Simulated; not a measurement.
# Levels of theory for the phonons of LiBe (Pm-3m), part 2 of 3

Wanted: the same phonon run on LiBe (Pm-3m) at several levels of theory.

DFT PBEsol, scalar-relativistic, plane waves, PAW (the session's first sound run).

So far, highest frequency on the path or at a solved wavevector (cm⁻¹): step 4 (phonons at this level, cutoff 420 eV, task phonons by …) 560.

## Step 5: Relaxation at the next level, cutoff 420 eV, level LDA, PAW

LDA is the simplest rung. It overbinds, so a smaller cell is to be expected. The cell is relaxed at this level first, starting from the base cell; the level goes from PBEsol, PAW to LDA, PAW.

This step: DFT LDA, scalar-relativistic, plane waves, PAW.

input.yaml reads:

```yaml
crystal:
  lattice:
    - [2.8019877479, 0.0, 0.0]
    - [0.0, 2.8019877479, 0.0]
    - [0.0, 0.0, 2.8019877479]
  atoms:
    - { symbol: Li, position: [0.0, 0.0, 0.0] }
    - { symbol: Be, position: [0.5, 0.5, 0.5] }
kpoints:
  mp_grid: { grid: [16, 16, 16] }
hamiltonian:
  xc: lda
scf:
  occupations: { method: methfessel_paxton, width: 0.2 }
output:
  forces: true
  stress: true
  eigenvalues: true
relax:
  adjacent_minimum: "off"
  f_tol: 0.001
  max_steps: 60
  cell: { stress_tol: 0.01 }
```

Started as:

```bash
dft run input.yaml --threads 4 --pin off --max-ram 7168MiB --backend cpu --events-out ev --progress --plain --runs-dir out
```

Numbers of over 12 decimals in the logs are rounded to 6 here.

Output:

```text
[...]
Crystal: 2 atoms, lattice volume = 21.999 Å³
Basis set: ecut = 420 eV, 437 PW (Γ)
Bands: 7, of which v1, the nominal top of the filled ones, is band 3 counted from 1 (2 counted from 0)
Symmetry: 48 space group operations
[...]
k-points: 165 of 4096
[...]
0.000000       0.000000      -0.002036
  P = ⅓ Tr σ = -0.0020 GPa (-0.020 kbar)
--- Band table (eV; the first three rows and the last of 165) ---
[...]
--- Relaxed structure (4 steps of the walk, 4 accepted, 1 SCFs on fresh bases) ---
[...]
cell:  # Å, volume = 20.9502 Å³
    - [2.756743, 0, 0]
    - [0, 2.756743, 0]
    - [0, 0, 2.756743]
  atoms:
    - { symbol: Li, position: [0, 0, 0] }
    - { symbol: Be, position: [0.5, 0.5, 0.5] }
[key lines of the parts left out:]
SCF converged after 4 iterations
Free energy (F): -289.172689 eV
Fermi energy:    3.821066 eV
```

Elapsed: 2.6 s, on 4 threads of Arm Neoverse V2, shared host; peak memory 0.31 GiB; 7.6 s of CPU time.

Relaxation path:

| step | energy less that of the first step (eV) | largest force component (eV/Å) | pressure (GPa) | volume (Å³) |
| --- | --- | --- | --- | --- |
| 1 | 0.0000 | 0.0000 | -2.44 | 22.00 |
| 2 | -0.0076 | 0.0000 | -0.76 | 21.25 |
| 3 | -0.0084 | 0.0000 | 0.05 | 20.93 |
| 4 | -0.0084 | 0.0000 | 0.00 | 20.95 |
| 5* | -0.0083 | 0.0000 | 0.00 | 20.95 |

Relaxation steps marked * repeat the geometry before them on a plane-wave basis chosen anew for their cell, so energy and pressure can jump there.

Forces are held to the 48 operations that the run works with; a distortion that breaks them can't arise in this run.

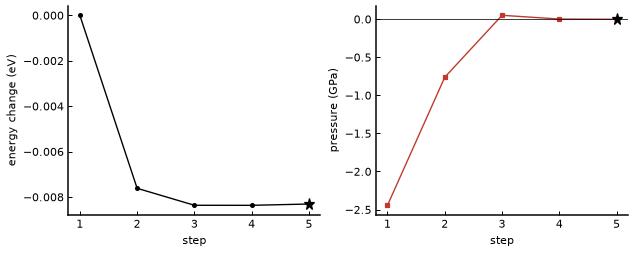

Energy and pressure along the relaxation. Stars mark steps on a basis chosen anew.

| conventional cell, symmetrised | before | after | change |
| --- | --- | --- | --- |
| a (Å) | 2.802 | 2.757 | -1.6 % |
| b (Å) | 2.802 | 2.757 | -1.6 % |
| c (Å) | 2.802 | 2.757 | -1.6 % |
| volume (Å³/atom) | 11.00 | 10.48 | -4.8 % |

Final coordinates:

```
Li Be
1.0
     2.75674    0.00000    0.00000
     0.00000    2.75674    0.00000
     0.00000    0.00000    2.75674
Li Be
1 1
Direct
  0.00000 0.00000 0.00000
  0.50000 0.50000 0.50000
```

This step gave:

| Item | Value |
| --- | --- |
| pressure | -0.002036 GPa |
| volume per atom | 10.48 Å³ |

The volume is 10.48 Å³/atom, -4.8 % against the base level.

## Step 6: Phonons at this level, cutoff 420 eV, task phonons by linear response (run 2)

Phonons at this level's own cell.

input.yaml reads:

```yaml
crystal:
  lattice:
    - [2.7567433738, 0.0, 0.0]
    - [0.0, 2.7567433738, 0.0]
    - [0.0, 0.0, 2.7567433738]
  atoms:
    - { symbol: Li, position: [0.0, 0.0, 0.0] }
    - { symbol: Be, position: [0.5, 0.5, 0.5] }
kpoints:
  mp_grid: { grid: [16, 16, 16] }
hamiltonian:
  xc: lda
scf:
  occupations: { method: methfessel_paxton, width: 0.2 }
output:
  eigenvalues: true
phonons:
  method: dfpt
  qmesh: [2, 2, 2]
  temperatures: { t_max: 1000, t_step: 50 }
  qpath:
    path:
      - [[0.0, 0.0, 0.0], [0.0, 0.5, 0.0], [0.5, 0.5, 0.0], [0.0, 0.0, 0.0], [0.5, 0.5, 0.5], [0.0, 0.5, 0.0]]
      - [[0.5, 0.5, 0.5], [0.5, 0.5, 0.0]]
    npoints: 10
```

Output:

```text
[...]
Crystal: 2 atoms, lattice volume = 20.950 Å³
Basis set: ecut = 420 eV, 437 PW (Γ), exchange–correlation on 40×40×40 points (8 copies of the dense FFT grid, shifted against one another)
Bands: 7, of which v1, the nominal top of the filled ones, is band 3 counted from 1 (2 counted from 0)
Symmetry: 48 space group operations
k-points: 165 of 4096
[...]
Entropy (-TS):   0.002058 eV (1.029 meV/atom)
Fermi energy:    3.821066 eV
[...]
--- Band table (eV; the first three rows and the last of 165) ---
[...]
ASR residual: 1.769e-5 → 0.000e0 eV/Å²; symmetrization residual: 5.077e-7 eV/Å²
  ASR residual per site (eV/Å²): 1.77e-5 5.42e-6
  Γ frequencies (cm⁻¹): 0.00 0.00 0.00 579.36 579.36 579.36
--- Phonons (arbitrary-q DFPT): 4 irreducible q on the 2×2×2 mesh ---
[...]
interpolated dispersion: 62 rows × 6 modes
[...]
[key lines of the parts left out:]
SCF converged after 6 iterations
Free energy (F): -289.172690 eV
```

Elapsed: 10 s, on 4 threads; peak memory 0.49 GiB.

Patterns of degenerate modes are one choice out of their space. Modes at Γ, with each element's share of the kinetic energy:

| mode | frequency (cm⁻¹) | symmetry | Li % | Be % |
| --- | --- | --- | --- | --- |
| 1 | 0.0 | acoustic | 44 | 56 |
| 2 | 0.0 | acoustic | 44 | 56 |
| 3 | 0.0 | acoustic | 44 | 56 |
| 4 | 579.4 | T1u | 56 | 44 |
| 5 | 579.4 | T1u | 56 | 44 |
| 6 | 579.4 | T1u | 56 | 44 |

The highest optical mode at the zone centre (no LO-TO term) is 579.4 cm⁻¹, +19.1 cm⁻¹ against the base run, at a volume -4.8 % from the base. Acoustic zeros apart, the lowest mode solved is imaginary, 78.0i cm⁻¹, so the energy falls along it.

## Step 7: Relaxation at the next level, cutoff 420 eV, level PBE, PAW

PBE is the common GGA; it tends to give cells a little large. The cell is relaxed at this level first, starting from the base cell; the level goes from PBEsol, PAW to PBE, PAW.

This step: DFT PBE, scalar-relativistic, plane waves, PAW.

input.yaml, the sections that differ from step 6:

```yaml
crystal:
  lattice:
    - [2.8019877479, 0.0, 0.0]
    - [0.0, 2.8019877479, 0.0]
    - [0.0, 0.0, 2.8019877479]
  atoms:
    - { symbol: Li, position: [0.0, 0.0, 0.0] }
    - { symbol: Be, position: [0.5, 0.5, 0.5] }
hamiltonian:
  xc: pbe
output:
  forces: true
  stress: true
  eigenvalues: true
relax:
  adjacent_minimum: "off"
  f_tol: 0.001
  max_steps: 60
  cell: { stress_tol: 0.01 }
# kpoints, scf: as in step 6
# phonons: removed
```

Output:

```text
[...]
Crystal: 2 atoms, lattice volume = 21.999 Å³
Basis set: ecut = 420 eV, 437 PW (Γ), exchange–correlation on 40×40×40 points (8 copies of the dense FFT grid, shifted against one another)
Bands: 7, of which v1, the nominal top of the filled ones, is band 3 counted from 1 (2 counted from 0)
Symmetry: 48 space group operations
[...]
k-points: 165 of 4096
[...]
-0.000000      -0.000000       0.004632
  P = ⅓ Tr σ = 0.0046 GPa (0.046 kbar)
--- Band table (eV; the first three rows and the last of 165) ---
[...]
--- Relaxed structure (3 steps of the walk, 3 accepted, 1 SCFs on fresh bases) ---
[...]
cell:  # Å, volume = 22.2924 Å³
    - [2.814398, 0, 0]
    - [0, 2.814398, 0]
    - [0, 0, 2.814398]
  atoms:
    - { symbol: Li, position: [0, 0, 0] }
    - { symbol: Be, position: [0.500000, 0.500000, 0.500000] }
[key lines of the parts left out:]
SCF converged after 5 iterations
Free energy (F): -296.725923 eV
Fermi energy:    3.650200 eV
```

It took 1.7 s on 4 threads; peak memory 0.31 GiB; 5.7 s of CPU time.

Step by step:

| step | energy less that of the first step (eV) | largest force component (eV/Å) | pressure (GPa) | volume (Å³) |
| --- | --- | --- | --- | --- |
| 1 | 0.0000 | 0.0000 | 0.67 | 22.00 |
| 2 | -0.0005 | 0.0000 | 0.19 | 22.21 |
| 3 | -0.0006 | 0.0000 | 0.00 | 22.29 |
| 4* | -0.0006 | 0.0000 | 0.00 | 22.29 |

Relaxation steps marked * repeat the geometry before them on a plane-wave basis chosen anew for their cell, so energy and pressure can jump there.

The run keeps the 48 symmetry operations that it works with, so distortions that break them were not tested.

| conventional cell, symmetrised | before | after | change |
| --- | --- | --- | --- |
| a (Å) | 2.802 | 2.814 | +0.4 % |
| b (Å) | 2.802 | 2.814 | +0.4 % |
| c (Å) | 2.802 | 2.814 | +0.4 % |
| volume (Å³/atom) | 11.00 | 11.15 | +1.3 % |

Final coordinates:

```xyz
2
Lattice="2.8144 0.0000 0.0000 0.0000 2.8144 0.0000 0.0000 0.0000 2.8144" Properties=species:S:1:pos:R:3 pbc="T T T"
Li    0.0000    0.0000    0.0000
Be    1.4072    1.4072    1.4072
```

The volume is 11.15 Å³/atom, +1.3 % against the base level.

The cell grew by 1.3 % in volume.

## Step 8: Phonons at this level, cutoff 420 eV, task phonons by linear response (run 3)

Phonons at this level's own cell.

input.yaml reads:

```yaml
crystal:
  lattice:
    - [2.8143984678, 0.0, 0.0]
    - [0.0, 2.8143984678, 0.0]
    - [0.0, 0.0, 2.8143984678]
  atoms:
    - { symbol: Li, position: [0.0, 0.0, 0.0] }
    - { symbol: Be, position: [0.5, 0.5, 0.5] }
kpoints:
  mp_grid: { grid: [16, 16, 16] }
hamiltonian:
  xc: pbe
scf:
  occupations: { method: methfessel_paxton, width: 0.2 }
output:
  eigenvalues: true
phonons:
  method: dfpt
  qmesh: [2, 2, 2]
  temperatures: { t_max: 1000, t_step: 50 }
  qpath:
    path:
      - [[0.0, 0.0, 0.0], [0.0, 0.5, 0.0], [0.5, 0.5, 0.0], [0.0, 0.0, 0.0], [0.5, 0.5, 0.5], [0.0, 0.5, 0.0]]
      - [[0.5, 0.5, 0.5], [0.5, 0.5, 0.0]]
    npoints: 10
```

Output:

```text
[...]
Crystal: 2 atoms, lattice volume = 22.292 Å³
Basis set: ecut = 420 eV, 461 PW (Γ), exchange–correlation on 40×40×40 points (8 copies of the dense FFT grid, shifted against one another)
Bands: 7, of which v1, the nominal top of the filled ones, is band 3 counted from 1 (2 counted from 0)
Symmetry: 48 space group operations
k-points: 165 of 4096
[...]
Entropy (-TS):   0.002363 eV (1.181 meV/atom)
Fermi energy:    3.650200 eV
[...]
--- Band table (eV; the first three rows and the last of 165) ---
[...]
ASR residual: 1.076e-4 → 0.000e0 eV/Å²; symmetrization residual: 5.642e-7 eV/Å²
  ASR residual per site (eV/Å²): 1.53e-5 1.08e-4
  Γ frequencies (cm⁻¹): 0.00 0.00 0.00 551.36 551.36 551.36
--- Phonons (arbitrary-q DFPT): 4 irreducible q on the 2×2×2 mesh ---
[...]
interpolated dispersion: 62 rows × 6 modes
[...]
[key lines of the parts left out:]
SCF converged after 6 iterations
Free energy (F): -296.725923 eV
```

The job ended after 11 s (4 threads; peak memory 0.52 GiB).

The highest optical mode at the zone centre (no LO-TO term) is 551.4 cm⁻¹, -8.9 cm⁻¹ against the base run, at a volume +1.3 % from the base. Acoustic zeros apart, the lowest mode solved is imaginary, 103.9i cm⁻¹, so the energy falls along it.

## Step 9: Relaxation at the next level, cutoff 420 eV, level PBE+D4, PAW

PBE is the common GGA; it tends to give cells a little large. A dispersion correction is added, which pulls weakly bound parts together and so changes the cell and the soft modes. The cell is relaxed at this level first, starting from the base cell; the level goes from PBEsol, PAW to PBE+D4, PAW. More than one thing changes, so a shift can't be laid on one alone.

This step: DFT PBE+D4, scalar-relativistic, plane waves, PAW.

input.yaml, the sections that differ from step 8:

```yaml
crystal:
  lattice:
    - [2.8019877479, 0.0, 0.0]
    - [0.0, 2.8019877479, 0.0]
    - [0.0, 0.0, 2.8019877479]
  atoms:
    - { symbol: Li, position: [0.0, 0.0, 0.0] }
    - { symbol: Be, position: [0.5, 0.5, 0.5] }
hamiltonian:
  xc: pbe
  dispersion: d4
output:
  forces: true
  stress: true
  eigenvalues: true
relax:
  adjacent_minimum: "off"
  f_tol: 0.001
  max_steps: 60
  cell: { stress_tol: 0.01 }
# kpoints, scf: as in step 8
# phonons: removed
```

Output:

```text
[...]
Crystal: 2 atoms, lattice volume = 21.999 Å³
Basis set: ecut = 420 eV, 437 PW (Γ), exchange–correlation on 40×40×40 points (8 copies of the dense FFT grid, shifted against one another)
Bands: 7, of which v1, the nominal top of the filled ones, is band 3 counted from 1 (2 counted from 0)
Symmetry: 48 space group operations
[...]
k-points: 165 of 4096
[...]
0.000000       0.000000       0.000090
  P = ⅓ Tr σ = 0.0001 GPa (0.001 kbar)
--- Band table (eV; the first three rows and the last of 165) ---
[...]
--- Relaxed structure (3 steps of the walk, 3 accepted, 1 SCFs on fresh bases) ---
[...]
cell:  # Å, volume = 21.8941 Å³
    - [2.797537, 0, 0]
    - [0, 2.797537, 0]
    - [0, 0, 2.797537]
  atoms:
    - { symbol: Li, position: [0, 0, 0] }
    - { symbol: Be, position: [0.5, 0.5, 0.5] }
[key lines of the parts left out:]
SCF converged after 5 iterations
Free energy (F): -296.845093 eV
Fermi energy:    3.751481 eV
```

Run time: 2.1 s. Hardware: 4 threads; peak memory 0.32 GiB.

Relaxation path:

| step | energy less that of the first step (eV) | largest force component (eV/Å) | pressure (GPa) | volume (Å³) |
| --- | --- | --- | --- | --- |
| 1 | 0.0000 | 0.0000 | -0.24 | 22.00 |
| 2 | -0.0001 | 0.0000 | -0.07 | 21.93 |
| 3 | -0.0001 | 0.0000 | 0.00 | 21.89 |
| 4* | -0.0001 | 0.0000 | 0.00 | 21.89 |

Relaxation steps marked * repeat the geometry before them on a plane-wave basis chosen anew for their cell, so energy and pressure can jump there.

Forces are held to the 48 operations that the run works with; a distortion that breaks them can't arise in this run.

| conventional cell, symmetrised | before | after | change |
| --- | --- | --- | --- |
| a (Å) | 2.802 | 2.798 | -0.2 % |
| b (Å) | 2.802 | 2.798 | -0.2 % |
| c (Å) | 2.802 | 2.798 | -0.2 % |
| volume (Å³/atom) | 11.00 | 10.95 | -0.5 % |

The relaxed structure:

```
Li Be
1.0
     2.79754    0.00000    0.00000
     0.00000    2.79754    0.00000
     0.00000    0.00000    2.79754
Li Be
1 1
Direct
  0.00000 0.00000 0.00000
  0.50000 0.50000 0.50000
```

The volume is 10.95 Å³/atom, -0.5 % against the base level.

## Step 10: Phonons at this level, cutoff 420 eV, task phonons by linear response (run 4)

Phonons at this level's own cell.

input.yaml, the sections that differ from step 9:

```yaml
crystal:
  lattice:
    - [2.7975365126, 0.0, 0.0]
    - [0.0, 2.7975365126, 0.0]
    - [0.0, 0.0, 2.7975365126]
  atoms:
    - { symbol: Li, position: [0.0, 0.0, 0.0] }
    - { symbol: Be, position: [0.5, 0.5, 0.5] }
output:
  eigenvalues: true
phonons:
  method: dfpt
  qmesh: [2, 2, 2]
  temperatures: { t_max: 1000, t_step: 50 }
  qpath:
    path:
      - [[0.0, 0.0, 0.0], [0.0, 0.5, 0.0], [0.5, 0.5, 0.0], [0.0, 0.0, 0.0], [0.5, 0.5, 0.5], [0.0, 0.5, 0.0]]
      - [[0.5, 0.5, 0.5], [0.5, 0.5, 0.0]]
    npoints: 10
# kpoints, hamiltonian, scf: as in step 9
# relax: removed
```

Output:

```text
[...]
Crystal: 2 atoms, lattice volume = 21.894 Å³
Basis set: ecut = 420 eV, 437 PW (Γ), exchange–correlation on 40×40×40 points (8 copies of the dense FFT grid, shifted against one another)
Bands: 7, of which v1, the nominal top of the filled ones, is band 3 counted from 1 (2 counted from 0)
Symmetry: 48 space group operations
k-points: 165 of 4096
[...]
ASR residual per site (eV/Å²): 1.36e-5 8.72e-5
  Γ frequencies (cm⁻¹): 0.00 0.00 0.00 561.60 561.60 561.60
--- Phonons (arbitrary-q DFPT): 4 irreducible q on the 2×2×2 mesh ---
[...]
interpolated dispersion: 62 rows × 6 modes
[...]
[key lines of the parts left out:]
SCF converged after 6 iterations
Free energy (F): -296.845093 eV
Fermi energy:    3.751481 eV
```

Run time: 14 s. Hardware: 4 threads; peak memory 0.52 GiB; 50 s of CPU time.

The highest optical mode at the zone centre (no LO-TO term) is 561.6 cm⁻¹, +1.4 cm⁻¹ against the base run, at a volume -0.5 % from the base. Acoustic zeros apart, the lowest mode solved is imaginary, 95.9i cm⁻¹, so the energy falls along it.

## Step 11: Relaxation at the next level, cutoff 500 eV, level r2SCAN+rVV10, PAW

The meta-GGA r2SCAN uses the kinetic energy density and often gives cells nearer experiment than a GGA. The rVV10 kernel adds long-range dispersion to the meta-GGA, which matters where layers or molecules are weakly bound. The cell is relaxed at this level first, starting from the base cell; the level goes from PBEsol, PAW to r2SCAN+rVV10, PAW, with a cutoff of 500 eV. More than one thing changes, so a shift can't be laid on one alone.

This step: DFT r2SCAN+rVV10, scalar-relativistic, plane waves, PAW.

input.yaml reads:

```yaml
crystal:
  lattice:
    - [2.8019877479, 0.0, 0.0]
    - [0.0, 2.8019877479, 0.0]
    - [0.0, 0.0, 2.8019877479]
  atoms:
    - { symbol: Li, position: [0.0, 0.0, 0.0] }
    - { symbol: Be, position: [0.5, 0.5, 0.5] }
kpoints:
  mp_grid: { grid: [16, 16, 16] }
hamiltonian:
  xc: r2scan
  dispersion: rvv10
scf:
  occupations: { method: methfessel_paxton, width: 0.2 }
output:
  forces: true
  stress: true
  eigenvalues: true
relax:
  adjacent_minimum: "off"
  f_tol: 0.001
  max_steps: 60
  cell: { stress_tol: 0.01 }
```

Output:

```text
[...]
Crystal: 2 atoms, lattice volume = 21.999 Å³
Basis set: ecut = 500 eV, 587 PW (Γ), exchange–correlation on 96×96×96 points (64 copies of the dense FFT grid, shifted against one another)
Bands: 7, of which v1, the nominal top of the filled ones, is band 3 counted from 1 (2 counted from 0)
Symmetry: 48 space group operations
[...]
k-points: 165 of 4096
[...]
-0.000000      -0.000000       0.006429
  P = ⅓ Tr σ = 0.0064 GPa (0.064 kbar)
--- Band table (eV; the first three rows and the last of 165) ---
[...]
--- Relaxed structure (3 steps of the walk, 3 accepted, 1 SCFs on fresh bases) ---
[...]
cell:  # Å, volume = 22.4376 Å³
    - [2.820496, 0, 0]
    - [0, 2.820496, 0]
    - [0, 0, 2.820496]
  atoms:
    - { symbol: Li, position: [0, 0, 0] }
    - { symbol: Be, position: [0.5, 0.5, 0.5] }
[key lines of the parts left out:]
SCF converged after 5 iterations
Free energy (F): -297.515384 eV
Fermi energy:    3.644980 eV
```

The job ended after 4.7 s (4 threads; peak memory 0.41 GiB).

Relaxation path:

| step | energy less that of the first step (eV) | largest force component (eV/Å) | pressure (GPa) | volume (Å³) |
| --- | --- | --- | --- | --- |
| 1 | 0.0000 | 0.0000 | 1.01 | 22.00 |
| 2 | -0.0012 | 0.0000 | 0.29 | 22.31 |
| 3 | -0.0013 | 0.0000 | 0.01 | 22.44 |
| 4* | -0.0014 | 0.0000 | 0.01 | 22.44 |

Relaxation steps marked * repeat the geometry before them on a plane-wave basis chosen anew for their cell, so energy and pressure can jump there.

The run keeps the 48 symmetry operations that it works with, so distortions that break them were not tested.

| conventional cell, symmetrised | before | after | change |
| --- | --- | --- | --- |
| a (Å) | 2.802 | 2.820 | +0.7 % |
| b (Å) | 2.802 | 2.820 | +0.7 % |
| c (Å) | 2.802 | 2.820 | +0.7 % |
| volume (Å³/atom) | 11.00 | 11.22 | +2.0 % |

The relaxed structure:

```
Li Be
1.0
     2.82050    0.00000    0.00000
     0.00000    2.82050    0.00000
     0.00000    0.00000    2.82050
Li Be
1 1
Cartesian
  0.0000 0.0000 0.0000
  1.4102 1.4102 1.4102
```

The volume is 11.22 Å³/atom, +2.0 % against the base level.

The cell grew by 2.0 % in volume.

## Step 12: Phonons at this level, cutoff 500 eV, task phonons by finite displacements

Phonons at this level's own cell. They come from finite displacements.

input.yaml, the sections that differ from step 11:

```yaml
crystal:
  lattice:
    - [2.82049594, 0.0, 0.0]
    - [0.0, 2.82049594, 0.0]
    - [0.0, 0.0, 2.82049594]
  atoms:
    - { symbol: Li, position: [0.0, 0.0, 0.0] }
    - { symbol: Be, position: [0.5, 0.5, 0.5] }
output:
  eigenvalues: true
phonons:
  method: fd
  qmesh: [2, 2, 2]
  temperatures: { t_max: 1000, t_step: 50 }
  qpath:
    path:
      - [[0.0, 0.0, 0.0], [0.0, 0.5, 0.0], [0.5, 0.5, 0.0], [0.0, 0.0, 0.0], [0.5, 0.5, 0.5], [0.0, 0.5, 0.0]]
      - [[0.5, 0.5, 0.5], [0.5, 0.5, 0.0]]
    npoints: 10
# kpoints, hamiltonian, scf: as in step 11
# relax: removed
```

Output:

```text
[...]
Crystal: 4 atoms, lattice volume = 44.875 Å³
Basis set: ecut = 500 eV, 1173 PW (Γ), exchange–correlation on 192×192×384 points (512 copies of the dense FFT grid, shifted against one another)
Bands: 9, of which v1, the nominal top of the filled ones, is band 5 counted from 1 (4 counted from 0)
Symmetry: 32 space group operations
k-points: 225 of 2048
[...]
rVV10 density: all electrons in the spheres
[...]
symmetry images taken by strict's conditions (phonons.symmetry_images: auto; settled by no image being taken that strict refuses)
[...]
q = [0.0000, 0.0000, 0.0000] (star 1, supercell 1; hermiticity 0.00e0, symmetrization 2.11e-8): -0.00 0.00 0.00 563.85 563.85 563.85
[...]
joined force constants: q→R imaginary residual 2.16e-17
[...]
[key lines of the parts left out:]
SCF converged after 2 iterations
Free energy (F): -595.030771 eV
Fermi energy:    3.644980 eV
```

Elapsed: 2 min, on 4 threads; peak memory 2.3 GiB; 7.8 min of CPU time.

The highest optical mode at the zone centre (no LO-TO term) is 563.9 cm⁻¹, +3.6 cm⁻¹ against the base run, at a volume +2.0 % from the base. Acoustic zeros apart, the lowest mode solved is imaginary, 94.4i cm⁻¹, so the energy falls along it.

[end of part 2 of 3]

[Logs are printed without paths, hosts, clocks, repeated set-up lines and the standing remarks that a program may print on its own settings, such as how far it seeks lower states.]

[Hosts, paths, dates, database ids (printed as entryN), source tags and the programs' standing remarks are cut or masked in the printed files.]
